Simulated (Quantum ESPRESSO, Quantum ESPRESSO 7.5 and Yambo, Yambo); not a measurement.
**Beyond one shot: BAs (F-43m)**

How far does self-consistency move the gap of BAs (F-43m)?

Calculated with Quantum ESPRESSO 7.5 and Yambo 5.3.0; PBE and many-body steps on it, plane waves.

**Experimental background.**

- Gap 1.82 eV: indirect optical gap from absorption edge; UV-visible absorption; 300 K; bulk crystal (single crystal grown by chemical vapor transport) (“Basic Physical Properties of Cubic Boron Arsenide”, 2019, arxiv:1911.11281).

- Gap 4.12 eV: direct gap from square of absorption coefficient, average of two samples; spectroscopic ellipsometry; 300 K; bulk crystal (CVT-grown opaque bulk crystals) (“Optical properties of cubic boron arsenide”, 2019, arxiv:1911.04914).

- Gap 2.02 eV: indirect gap from square root of absorption coefficient, average of three samples; transmission and reflection spectroscopy; 300 K; bulk crystal (CVT-grown platelets about 10 um thick) (“Optical properties of cubic boron arsenide”, 2019, arxiv:1911.04914).

### Step 1. The starting structure

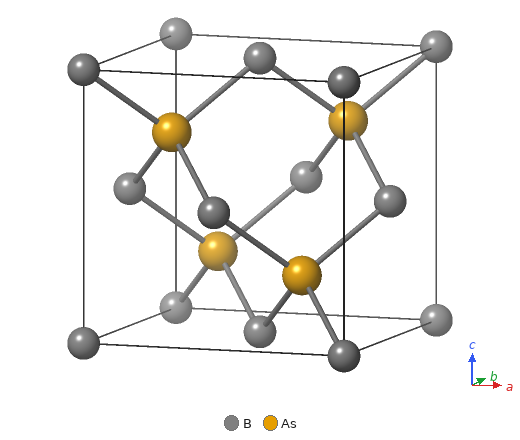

The cell as given, slightly off an axis (boron grey, arsenic orange). This picture shows the conventional cell, with its axes. Bonds to atoms that aren't drawn are left out. Some periodic images of atoms are drawn too.

The cell and positions come from the Crystallography Open Database and are kept as given unless a step says otherwise.

### Step 2. Empty states on the mesh, 4×4×4 mesh, 126 bands

This step: Quantum ESPRESSO 7.5; DFT, PBE, plane waves, norm-conserving pseudopotentials.

The sums over transitions need many empty states on a uniform mesh; this step solves for them.

Contents of pw.in:

```
&control
  calculation = 'nscf'
  prefix = 'x'
  outdir = 'o'
  pseudo_dir = 'pseudo'
/
&system
  ibrav = 0
  nat = 2
  ntyp = 2
  ecutwfc = 100.0
  nbnd = 126
  force_symmorphic = .true.
/
&electrons
  conv_thr = 1e-9
  electron_maxstep = 80
  diago_full_acc = .true.
  diago_thr_init = 5e-6
/
ATOMIC_SPECIES
  B 10.81 B.upf
  As 74.922 As.upf
CELL_PARAMETERS angstrom
  -0.0000000000 2.3885000000 2.3885000000
  2.3885000000 -0.0000000000 2.3885000000
  2.3885000000 2.3885000000 -0.0000000000
ATOMIC_POSITIONS crystal
  B 0.0000000000 0.0000000000 0.0000000000
  As 0.2500000000 0.2500000000 0.2500000000
K_POINTS automatic
  4 4 4 0 0 0
```

Launch:

```console
$ OMP_NUM_THREADS=1 mpirun -n 4 pw.x -nk 4 -in pw.in > pw.out
```

What it wrote:

```text
Program PWSCF v.7.5 starts

     This program is part of the open-source Quantum ESPRESSO suite
     for quantum simulation of materials; please cite
         "P. Giannozzi et al., J. Phys.:Condens. Matter 21 395502 (2009);
         "P. Giannozzi et al., J. Phys.:Condens. Matter 29 465901 (2017);
         "P. Giannozzi et al., J. Chem. Phys. 152 154105 (2020);
     in publications or presentations arising from this work. More details at

     Atomic positions and unit cell read from directory:
     o/x.save/

     Message from routine setup:
[...]
95.7146  98.7650  98.7650  98.8826  99.4394  99.4394 101.9762 105.4360
     [... 4 further rows ...]
   135.1715 135.1715 136.2609 136.2609 142.7040 145.4044 145.4044 146.1271
   146.3393 146.3393 147.2050 147.2050 147.9381 148.2043

          k = 0.3536 0.0000 0.0000 (  3122 PWs)   bands (ev):

     [... further k-points ...]

     highest occupied, lowest unoccupied level (ev):    12.1652   13.6158

     XML data file, pseudopotentials, collected wavefunctions

=------------------------------------------------------------------------------=
   JOB DONE.
=------------------------------------------------------------------------------=
```

It took 7.7 s on 4 MPI ranks of Arm Neoverse V1, shared host; peak memory 0.33 GiB; 30 s of CPU time.

Numbers from this step:

- gap: 1.451 eV
- k of the valence top: 0, 0, 0
- k of the conduction bottom: 0, -0.5, -0.5
- least direct gap: 3.289 eV
- k points computed: 8
- lowest point of the top converged band, above the valence top: 133.3210 eV

On this mesh the gap is 1.451 eV.

The density comes from a self-consistent run that is not shown.

### Step 3. Conversion and set-up

This step: Yambo 5.3.0; conversion and set-up on PBE, plane waves, norm-conserving pseudopotentials.

The states are converted to the many-body program's format and the q mesh is built.

Launch:

```console
$ (cd o/x.save; p2y > p2y.log; mv SAVE ../..); yambo > setup.log
```

What it wrote:

```text
 Yambo, version 5.3.0

 [02] CORE Variables Setup
 =========================

  [02.01] Unit cells
  ==================

  Cell kind             :  FCC
  Atoms in the cell     :  B  As
  number of B  atoms    :  1
  number of As atoms    :  1

  List of atomic masses
  Mass of B     :  10.81000
  Mass of As    :  74.92200

  List of atomic coordinates    : [cc]
  B1       :  0.000000  0.000000  0.000000  order 1
  As1       :  2.256805  2.256805  2.256805  order 2

  Alat factors          :  4.513611  4.513611  4.513611 [a.u.]
  Direct lattice volume :  183.9087 [a.u.]
[...]
==========================================

 IBZ Q-points                                      :   8
 BZ  Q-points                                      :   64

 K/Q-points units:
 rlu = crystal or reduced units; cc = cartesian coordinates; iku = interal k-units

 Q [1]          [rlu]:  0.000000  0.000000  0.000000
 Q [2]          [rlu]:  0.31652E-17  0.31652E-17  0.25000
 Q [3]          [rlu]: -0.63303E-17 -0.63303E-17 -0.50000
[...]
Q [7]          [rlu]:  0.36976E-16 -0.50000     -0.50000
 Q [8]          [rlu]:  0.250000 -0.500000 -0.250000

  [03.01] X indexes
  =================

   [03.01.01] Sigma indexes
   ========================

 [06] Game Over & Game summary
```

### Step 4. G0W0

G0W0 replaces the xc potential by the self-energy, built once from these orbitals. Only a window of levels is corrected, while the sums run over the empty bands that the input names.

This step: G0W0 on PBE, plane waves, norm-conserving pseudopotentials.

Contents of gw1.in:

```
HF_and_locXC
gw0
dyson
ppa
em1d
rim_cut
RandQpts= 1000000
RandGvec= 1 RL
EXXRLvcs= 100 Ry
VXCRLvcs= 400 Ry
Chimod= "HARTREE"
% BndsRnXp
 1 | 126 |
%
NGsBlkXp= 15.5 Ry
% LongDrXp
 1 | 1 | 1 |
%
% GbndRnge
 1 | 126 |
%
DysSolver= "n"
ExtendOut
PPAPntXp= 27.21138 eV
% QPkrange
 1 | 8 | 10 | 17 |
%
```

Launch:

```console
$ OMP_NUM_THREADS=1 mpirun -n 4 yambo -F gw1.in -J gw1 -C gw1 > gw1.log
```

What it wrote:

```text
 Yambo, version 5.3.0

 [02] CORE Variables Setup
 =========================

  [... cell, symmetries and grids as in the set-up ...]

  [02.05] Energies & Occupations
  ==============================

  [X] === General ===
  [X] Electronic Temperature                        :  0.000000  0.000000 [eV K]
  [X] Bosonic    Temperature                        :  0.000000  0.000000 [eV K]
  [X] Finite Temperature mode                       : no
  [X] El. density                                   :  0.95404E+24 [cm-3]
  [X] Fermi Level                                   :  12.16515 [eV]

  [X] === Gaps and Widths ===
  [X] Conduction Band Min                           :  1.450685 [eV]
  [X] Valence Band Max                              :  0.000000 [eV]
  [X] Filled Bands                                  :  13
  [X] Empty Bands                                   :   14  126
  [X] Direct Gap                                    :  3.288876 [eV]
  [X] Direct Gap localized at k                     :  1
  [X] Indirect Gap                                  :  1.450685 [eV]
  [X] Indirect Gap between kpts                     :   1   7
  [X] Last valence band width                       :  5.185469 [eV]
  [X] 1st conduction band width                     :  3.822368 [eV]

 [03] Transferred momenta grid and indexing
 ==========================================

 IBZ Q-points                                      :   8
 BZ  Q-points                                      :   64

 K/Q-points units:
 rlu = crystal or reduced units; cc = cartesian coordinates; iku = interal k-units

 Q [1]          [rlu]:  0.000000  0.000000  0.000000
 Q [2]          [rlu]:  0.31652E-17  0.31652E-17  0.25000
 Q [3]          [rlu]: -0.63303E-17 -0.63303E-17 -0.50000
 Q [4]          [rlu]: -0.18488E-16  0.25000      0.25000
 Q [5]          [rlu]: -0.34720E-18  0.25000      0.50000
 Q [6]          [rlu]: -0.63303E-17  0.25000     -0.25000
 Q [7]          [rlu]:  0.36976E-16 -0.50000     -0.50000
 Q [8]          [rlu]:  0.250000 -0.500000 -0.250000

 [04] Coloumb potential Random Integration (RIM)
 ===============================================

  [04.01] RIM initialization
  ==========================

  * Diagonal components only detected *

  8 x (sBL volume)        :  0.168596 [a.u.]
  sBZ random points       :  1000000
  Points outside the sBZ  :   7996195
  RL volume               :  1.348768 [a.u.]
  Integrated volume       :  1.349410 [a.u.]

  [04.02] RIM integrals
  =====================

  Gamma point sphere radius             :  0.100207 [a.u.]
  Points outside the sphere             :   799659
  [Int_sBZ(q=0) 1/q^2]*(Vol_sBZ)^(-1/3) =:  7.764404
                                 should be <:  7.795600

  Summary of Coulomb integrals for non-metallic bands |Q|[au] RIM/Bare

  Q [1] 0.100000E-4 0.995998 * Q [2] 0.301388 1.064955
  Q [4] 0.348013 1.063169 * Q [6] 0.492165 1.026119
  Q [5] 0.577115 1.019126 * Q [3] 0.602777 1.017184
  Q [7] 0.696026 1.014132 * Q [8] 0.778181 1.011034

 [05] Dipoles
 ============

  [05.01] Setup: observables and procedures
  =========================================

 [06] Dynamic Dielectric Matrix (PPA)
 ====================================

 [WR./gw1//ndb.pp]---------------------------------------------------------------
  Brillouin Zone Q/K grids (IBZ/BZ)                :    8   64    8   64
  RL vectors                                       :   3839 [WF]
  Coulomb cutoff potential                         : none
  Electronic Temperature                           :  0.000000 [K]
  Bosonic    Temperature                           :  0.000000 [K]
  PPA    diel. fun.  energies                      : Perdew, Burke & Ernzerhof(X)+Perdew, Burke & Ernzerhof(C)
  wavefunctions                                    : Perdew, Burke & Ernzerhof(X)+Perdew, Burke & Ernzerhof(C)
  Global Gauge                                     : length
  X matrix size                                    :  229
  X band range                                     :    1  126
  X e/h energy range                               : -1.000000 -1.000000 [eV]
  X Time ordering                                  : R
  X Hxc Kernel                                     : HARTREE
  X Drude frequency                                :  0.000000  0.000000
  X poles                                          :  100.0000 [o/o]
  RL vectors in the sum                            :   3839
  [r,Vnl] included                                 : yes
  Field direction                                  :  0.577350E-5  0.577350E-5  0.577350E-5
  BZ energy Double Grid                            : no
  BZ energy DbGd points                            : 0
  BZ Q point size factor                           : -1.000000
  X Optical Averaged directions                    : none

 [07] Local Exchange-Correlation + Non-Local Fock
 ================================================

 [VXC] Plane waves :  24933
 [EXS] Plane waves :  3143

 QP @ state[ 1 ] K range:   1   8
 QP @ state[ 1 ] b range:  10  17

 [xc] Functional : Perdew, Burke & Ernzerhof(X)+Perdew, Burke & Ernzerhof(C)
 [xc] LIBXC used to calculate xc functional
  PP Number of Atomic Species                      :  2
  NLCC RL compoments                               :  24933
  PP Number of Atomic Species                      :  2
  NLCC RL compoments                               :  24933

 [xc] E_xc :  -25.06070 [Ha]
      E_xc :  -50.12139 [Ry]

  Local XC kind (lXC) : Perdew, Burke & Ernzerhof(X)+Perdew, Burke & Ernzerhof(C)
  Non-Local XC kind (nlXC) : Hartree-Fock

  Corrections @ K [1] :  [eV]
 <10|nlXC|10> = -21.33148 -0.33166E-16 <10|lXC|10> = -13.31879 -0.23602E-16
 <11|nlXC|11> = -15.63436 -0.74009E-17 <11|lXC|11> = -14.20356 -0.18882E-15
 <12|nlXC|12> = -15.63445 -0.26637E-16 <12|lXC|12> = -14.20356 -0.18882E-15
 <13|nlXC|13> = -15.63437 -0.72772E-17 <13|lXC|13> = -14.20356  0.47191E-16
 <14|nlXC|14> = -8.292011  0.10077E-17 <14|lXC|14> = -13.05303 -0.74077E-21
 <15|nlXC|15> = -8.292072  0.17859E-17 <15|lXC|15> = -13.05303 -0.47205E-16
[...]
Corrections @ K [2] :  [eV]
[...]
Corrections @ K [3] :  [eV]
[...]
Corrections @ K [4] :  [eV]
[...]
Corrections @ K [5] :  [eV]
[...]
[... 2 further k-points ...]
  Corrections @ K [8] :  [eV]
[...]
<15|nlXC|15> = -7.102643 -0.18783E-17 <15|lXC|15> = -13.28785 -0.23586E-16
 <16|nlXC|16> = -6.595793  0.14890E-17 <16|lXC|16> = -11.80985  0.18882E-15
 <17|nlXC|17> = -7.200425  0.66252E-17 <17|lXC|17> = -13.28077  0.14882E-22

  [07.01] Hartree-Fock occupations report
  =======================================

  [Hartree-Fock] === General ===
  [Hartree-Fock] Electronic Temperature             :  0.000000  0.000000 [eV K]
  [Hartree-Fock] Bosonic    Temperature             :  0.000000  0.000000 [eV K]
  [Hartree-Fock] Finite Temperature mode            : no
  [Hartree-Fock] El. density                        :  0.95404E+24 [cm-3]
  [Hartree-Fock] Fermi Level                        :  12.16515 [eV]

  [Hartree-Fock] === Gaps and Widths ===
  [Hartree-Fock] Conduction Band Min                :  5.686140 [eV]
  [Hartree-Fock] Valence Band Max                   : -1.430810 [eV]
  [Hartree-Fock] Filled Bands                       :  13
  [Hartree-Fock] Empty Bands                        :   14  126
  [Hartree-Fock] Direct Gap                         :  9.480709 [eV]
  [Hartree-Fock] Direct Gap localized at k          :  1
  [Hartree-Fock] Indirect Gap                       :  7.116949 [eV]
  [Hartree-Fock] Indirect Gap between kpts          :   1   7
  [Hartree-Fock] Last valence band width            :  7.017603 [eV]
  [Hartree-Fock] 1st conduction band width          :  4.911084 [eV]

 [08] Dyson equation: Newton solver
 ==================================

  [08.01] G0W0 (W PPA)
  ====================

  [  GW  ] Bands range     :    1  126
  [GW/PPA] G damping       :  0.100000 [eV]

  QP @ state[ 1 ] K range:   1   8
  QP @ state[ 1 ] b range:  10  17

   Sc/G bands                                       :    1  126
   Sc/G damping                                     :  0.100000 ev
   Sc bands terminator                              : no
   Sx RL components                                 :  3143

   QP @ state[ 1 ] K range                          :   1   8
   QP @ state[ 1 ] b range                          :  10  17
   GF energies kind                                 : Perdew, Burke & Ernzerhof(X)+Perdew, Burke & Ernzerhof(C)
   GF WF`s kind                                     : Perdew, Burke & Ernzerhof(X)+Perdew, Burke & Ernzerhof(C)
   Xs energies kind                                 : Perdew, Burke & Ernzerhof(X)+Perdew, Burke & Ernzerhof(C)
   Xs WF`s kind                                     : Perdew, Burke & Ernzerhof(X)+Perdew, Burke & Ernzerhof(C)

 [11] Game Over & Game summary
```

Numbers from this step:

- G0W0 gap on the mesh: 1.977 eV
- starting gap on the mesh: 1.451 eV
- k of the valence top: 0, 0, 0
- k of the conduction bottom: 0, -0.5, -0.5
- least direct G0W0 gap on the computed points: 4.129 eV
- Z at the valence top: 0.8055
- Z at the conduction bottom: 0.8156

The gap on the mesh goes from 1.45 eV to 1.98 eV, a correction of +0.53 eV.

### Step 5. evGW0, cycle 1

This step: evGW0 on PBE, plane waves, norm-conserving pseudopotentials.

gw2.in, as its differences from gw1.in of step 4:

```diff
@@ -27 +27,2 @@
 %
+GfnQPdb= "E < ./gw1/ndb.QP"
```

Launch:

```console
$ OMP_NUM_THREADS=1 mpirun -n 4 yambo -F gw2.in -J gw2,gw1_W -C gw2 > gw2.log
```

What it wrote:

```text
 Yambo, version 5.3.0

 [02] CORE Variables Setup
 =========================

  [... cell, symmetries and grids as in the set-up ...]

  [02.05] Energies & Occupations
  ==============================

  [X] === General ===
  [X] Electronic Temperature                        :  0.000000  0.000000 [eV K]
  [X] Bosonic    Temperature                        :  0.000000  0.000000 [eV K]
  [X] Finite Temperature mode                       : no
  [X] El. density                                   :  0.95404E+24 [cm-3]
  [X] Fermi Level                                   :  12.16515 [eV]

  [X] === Gaps and Widths ===
  [X] Conduction Band Min                           :  1.450685 [eV]
  [X] Valence Band Max                              :  0.000000 [eV]
  [X] Filled Bands                                  :  13
  [X] Empty Bands                                   :   14  126
  [X] Direct Gap                                    :  3.288876 [eV]
  [X] Direct Gap localized at k                     :  1
  [X] Indirect Gap                                  :  1.450685 [eV]
  [X] Indirect Gap between kpts                     :   1   7
  [X] Last valence band width                       :  5.185469 [eV]
  [X] 1st conduction band width                     :  3.822368 [eV]

 [03] Transferred momenta grid and indexing
 ==========================================

 IBZ Q-points                                      :   8
 BZ  Q-points                                      :   64

 K/Q-points units:
 rlu = crystal or reduced units; cc = cartesian coordinates; iku = interal k-units

 Q [1]          [rlu]:  0.000000  0.000000  0.000000
 Q [2]          [rlu]:  0.31652E-17  0.31652E-17  0.25000
 Q [3]          [rlu]: -0.63303E-17 -0.63303E-17 -0.50000
[...]
[G+QP] Indirect Gap                               :  1.977207 [eV]
  [G+QP] Indirect Gap between kpts                  :   1   7
  [G+QP] Last valence band width                    :  5.446796 [eV]
  [G+QP] 1st conduction band width                  :  4.002181 [eV]

  [coarse-grid] Minimum Bare Gap        [ev]:  1.450685
  [coarse-grid] Minimum Gap Correction  [ev]:  0.526522

  Eqp @ K [1]
  -187.8486 -130.5367 -130.5367 -130.5367  -36.4302  -36.4302  -36.4302  -36.4103
   -36.4103     -15.4648      0.00000    -0.175640E-4 -0.327093E-5   4.12878      4.12875      4.12890
    5.42676  10.49702  14.15607  14.15607  15.47930  15.47930  15.47930  20.11231
[...]
Eqp @ K [2]
[...]
Eqp @ K [3]
[...]
Eqp @ K [4]
[...]
Eqp @ K [5]
[...]
[... 2 further k-points ...]
  Eqp @ K [8]
[...]
7.89618  13.31266  16.63917  16.92259  20.07887  23.84882  24.19498  25.17765
   25.34050  26.88265  27.84219  31.84495  32.26086  33.32295  34.80010  37.29125

 [07] Dipoles
 ============

  [07.01] Setup: observables and procedures
  =========================================

 [08] Dynamic Dielectric Matrix (PPA)
 ====================================

   Sc/G bands                                       :    1  126
   Sc/G damping                                     :  0.100000 ev
   Sc bands terminator                              : no
   Sx RL components                                 :  3143

   QP @ state[ 1 ] K range                          :   1   8
   QP @ state[ 1 ] b range                          :  10  17
   GF energies kind                                 : Perdew, Burke & Ernzerhof(X)+Perdew, Burke & Ernzerhof(C)+ E < ./gw1/ndb.QP + @E Fit
   GF WF`s kind                                     : Perdew, Burke & Ernzerhof(X)+Perdew, Burke & Ernzerhof(C)
   Xs energies kind                                 : Perdew, Burke & Ernzerhof(X)+Perdew, Burke & Ernzerhof(C)
   Xs WF`s kind                                     : Perdew, Burke & Ernzerhof(X)+Perdew, Burke & Ernzerhof(C)

 [13] Game Over & Game summary
```

Numbers from this step:

```
quasiparticle gap on the mesh                         : 2.032 eV
gap of the density functional on the mesh             : 1.451 eV
k of the valence top                                  : 0, 0, 0
k of the conduction bottom                            : 0, -0.5, -0.5
least direct quasiparticle gap on the computed points : 4.217 eV
Z at the valence top                                  : 0.8089
Z at the conduction bottom                            : 0.8223
```

Against G0W0 in Yambo (4×4×4 mesh, 126 bands, screening to 210.9 eV, Godby-Needs plasmon pole), the gap moves by +0.055 eV.

The program's own table gives 2.126 eV, which is too large where the input levels are shifted: this version takes Σc at the unshifted level E₀, yet steps from the shifted one. The value above is the Newton step from E₀, E₀ + Z(Σc + Σx − Vxc), rebuilt from the printed columns.

(Part 1 of 2 ends here.)

[Paths, hosts, dates, memory and timing lines, banners, echoed tables and standing remarks are left out of the program output.]

[Logs are printed without paths, hosts, clocks, repeated set-up lines and the standing remarks that a program may print on its own settings, such as how far it seeks lower states.]

[Runs of the session that timed out or met a known fault of the program may be left out.]

[Hosts, paths, dates, database ids (printed as entryN), source tags and the programs' standing remarks are cut or masked in the printed files.]
